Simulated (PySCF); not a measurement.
# methyl isopropyl ketone (C5H10O): NMR shifts at several levels of theory, part 2 of 2

PySCF 2.14.0. Atoms count from 0. Earlier steps stand in the parts before.

## 8. NMR shieldings: OPBE/pcSseg-1

The job: settings as JSON, then the geometry in Å.

```
{"job": {"kind": "nmr", "xc": "OPBE", "basis": "pcSseg-1", "pop": false}, "charge": 0, "multiplicity": 1}
C      2.086081     0.406762     0.250280
C      0.953575    -0.509611    -0.148430
O      1.156307    -1.514162    -0.787785
C     -0.454204    -0.114475     0.287650
C     -1.430892    -1.258434     0.072138
C     -0.899478     1.157402    -0.441387
H      3.037218    -0.022005    -0.088188
H      2.105181     0.544469     1.342839
H      1.956850     1.404878    -0.195592
H     -0.395101     0.122640     1.366522
H     -1.512833    -1.499806    -0.997893
H     -2.430450    -0.992851     0.447658
H     -1.096274    -2.172010     0.583564
H     -0.915125     0.994671    -1.530960
H     -1.917645     1.437326    -0.131739
H     -0.243211     2.015212    -0.233439
```

With the program's defaults for keys left out, this is: GIAO OPBE/pcSseg-1 NMR shielding, non-relativistic, gas phase.

Output:

```text
coarse grid: 12720 points
cycle   1  E = -271.4250892736  dE =  3.940e-01  |g| = 8.741e-01  |ddm| = 3.375e+00
cycle   2  E = -270.6417012634  dE =  7.834e-01  |g| = 2.069e+00  |ddm| = 3.865e+00
cycle   3  E = -271.5570864407  dE = -9.154e-01  |g| = 3.885e-01  |ddm| = 3.399e+00
cycle   4  E = -271.5924433848  dE = -3.536e-02  |g| = 8.686e-02  |ddm| = 3.995e-01
cycle   5  E = -271.5940272142  dE = -1.584e-03  |g| = 2.590e-02  |ddm| = 8.650e-02
cycle   6  E = -271.5941703558  dE = -1.431e-04  |g| = 9.531e-03  |ddm| = 3.045e-02
cycle   7  E = -271.5941921405  dE = -2.178e-05  |g| = 1.702e-03  |ddm| = 1.028e-02
cycle   8  E = -271.5941927744  dE = -6.339e-07  |g| = 4.009e-04  |ddm| = 2.124e-03
final grid: 120968 points
cycle   9  E = -271.6281068676  dE = -5.080e-05  |g| = 2.812e-02  |ddm| = 5.883e-02
cycle  10  E = -271.6270316915  dE =  1.075e-03  |g| = 7.874e-02  |ddm| = 8.790e-02
cycle  11  E = -271.6282577938  dE = -1.226e-03  |g| = 5.177e-03  |ddm| = 6.677e-02
cycle  12  E = -271.6282642402  dE = -6.446e-06  |g| = 5.410e-04  |ddm| = 4.236e-03
cycle  13  E = -271.6282643069  dE = -6.676e-08  |g| = 2.264e-04  |ddm| = 1.055e-03
cycle  14  E = -271.6282643189  dE = -1.195e-08  |g| = 7.600e-05  |ddm| = 2.864e-04
cycle  15  E = -271.6282643202  dE = -1.368e-09  |g| = 1.503e-05  |ddm| = 7.400e-05
cycle  16  E = -271.6282643203  dE = -5.002e-11  |g| = 3.670e-06  |ddm| = 1.556e-05
converged SCF energy = -271.6282643203

GIAO shielding tensors (ppm)
atom      isotropic    diamagn.    paramagn.     s11        s22        s33       span
  0 C      157.321     252.442     -95.121    134.930    147.361    189.674     54.744
  1 C      -18.143     250.457    -268.600    -96.542    -55.952     98.065    194.607
  2 O     -314.677     399.590    -714.267   -896.177   -386.718    338.863   1235.040
  3 C      142.780     251.883    -109.103    123.998    138.263    166.079     42.081
  4 C      166.986     246.728     -79.742    157.171    161.323    182.465     25.295
  5 C      162.961     248.658     -85.698    145.271    158.913    184.698     39.426
  6 H       29.493      28.877       0.616     26.300     27.757     34.423      8.124
  7 H       29.189      29.896      -0.707     25.831     28.831     32.904      7.073
  8 H       28.557      30.236      -1.679     24.436     29.860     31.375      6.940
  9 H       28.894      33.433      -4.539     24.928     28.951     32.804      7.875
 10 H       30.142      30.374      -0.232     27.185     27.821     35.419      8.234
 11 H       30.654      29.651       1.003     26.605     28.862     36.496      9.891
 12 H       30.130      29.955       0.175     26.225     27.454     36.712     10.488
 13 H       30.446      30.820      -0.374     27.272     28.430     35.636      8.365
 14 H       30.054      30.228      -0.174     26.069     28.304     35.790      9.721
 15 H       29.789      31.065      -1.277     25.496     28.715     35.156      9.660
```

Run time: 25 s. Hardware: 1 thread, shared host.

Key values: δ C1 203.3, C3 42.4, C0 27.8, C4 20.2, H9 2.33, H6 2.15 ppm (means over like atoms).

## 9. Side by side: NMR shifts

Shifts (ppm) of some atoms, chosen among heavy atoms and hydrogens apart, means over like atoms, with basis size and wall time:

```
          run     C1    C3    C0    C4    H6    H9     O2  functions   time
  HF/pcSseg-1  213.4  36.9  27.1  18.8  2.10  1.70  666.4        152  6.5 s
 LDA/pcSseg-1  221.2  46.3  29.6  20.4  2.19  2.43  701.8        152   19 s
 PBE/pcSseg-1  212.7  44.9  28.8  21.0  2.14  2.34  673.8        152   24 s
BLYP/pcSseg-1  214.1  46.0  29.0  21.8  2.12  2.30  674.3        152   24 s
BP86/pcSseg-1  212.8  45.1  29.2  21.1  2.15  2.31  667.3        152   24 s
OPBE/pcSseg-1  203.3  42.4  27.8  20.2  2.15  2.33  646.7        152   25 s
     measured      –  41.6     –  18.2     –  2.58      –          –      –
```

Measured: solution, not stated per compound (mostly CDCl3 or CCl4); Pretsch, Buehlmann, Badertscher, Structure Determination of Organic Compounds, 4th ed. (2009).

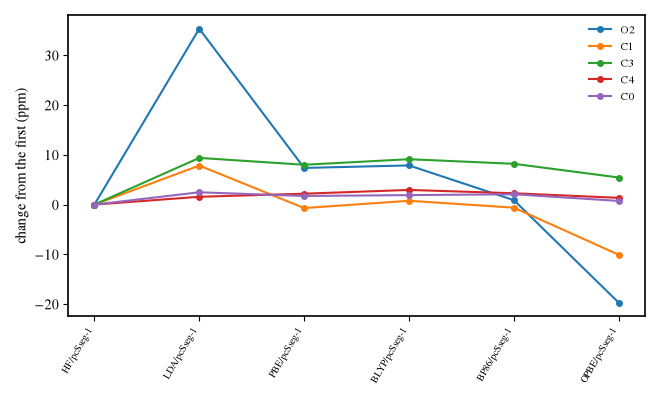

How five of the tabulated atoms move from run to run.

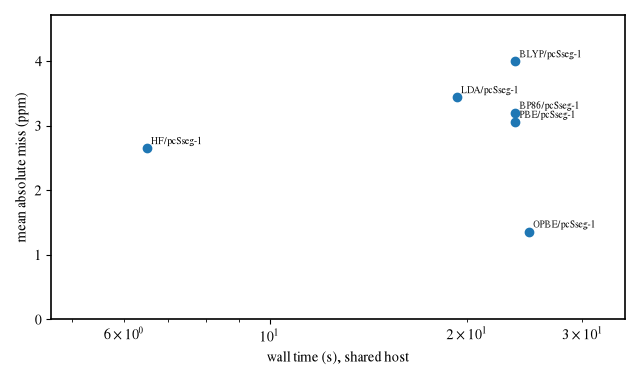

Cost against miss for the 2 measured ¹³C shifts.

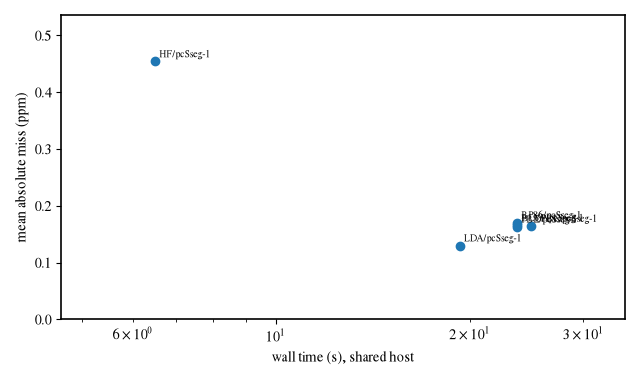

Cost against miss for the 2 measured ¹H shifts.

## 10. Results

This closing draws on all 2 parts.

| quantity | value |
| --- | --- |
| point group | C1 |
| rotational constants (main isotopes) | 4.73, 3.01, 2.14 GHz |
| ¹³C shifts against TMS (HF/pcSseg-1, means over atoms taken as alike) | 213.4, 36.9, 27.1, 18.8 ppm |
| ¹H shifts against TMS (HF/pcSseg-1, means over atoms taken as alike) | 2.10, 1.70, 1.09 ppm |
| ¹⁷O shifts against H2O (HF/pcSseg-1) | 666.4 ppm |
| measured, and computed on the same scale | C3 δ 41.6, 36.9; C4 δ 18.2, 18.8; H9 δ 2.58, 1.70; H10 δ 1.11, 1.09 ppm |
| range of the shift of O2 | 646.7 to 701.8 ppm |

**Reading.** Single values in the summary come from the first run of each kind that ended normally (HF/pcSseg-1), which need not be the best level. Over 5 steps the energy fell by 0.056 eV; of the close pairs, C1–O2 changed most, 1.231 to 1.208 Å. No frequency check was run at this level, so the end point may be a saddle. C1 (ketone carbonyl carbon) lies farthest downfield among carbon, at 213.4 ppm; the double bond to the heteroatom, with no lone-pair donor beside it, deshields it most. At HF/pcSseg-1: Shielding is most anisotropic at O2 (span 1279 ppm, paramagnetic term -734 ppm). Against the measured ¹³C shifts the unscaled results are off by 2.6 ppm on average (signed mean -2.0, 2 signals). Against the measured ¹H shifts the unscaled results are off by 0.45 ppm on average (signed mean -0.45, 2 signals). Vibration, temperature and solvent are missing from the calculation, and it holds one conformer, so part of the miss against the measured shifts is not the functional's. Across the 6 runs the shift of O2 moves most, between 646.7 (OPBE/pcSseg-1) and 701.8 ppm (LDA/pcSseg-1). For the 2 measured ¹³C shifts, OPBE/pcSseg-1 misses least (1.4 ppm, 25 s) and BLYP/pcSseg-1 most (4.0 ppm, 24 s); the quickest, HF/pcSseg-1, misses by 2.6 ppm in 6.5 s. For the 2 measured ¹H shifts, LDA/pcSseg-1 misses least (0.13 ppm, 19 s) and HF/pcSseg-1 most (0.45 ppm, 6.5 s). One molecule ranks no method: errors cancel, and vibration and temperature are missing from all runs.
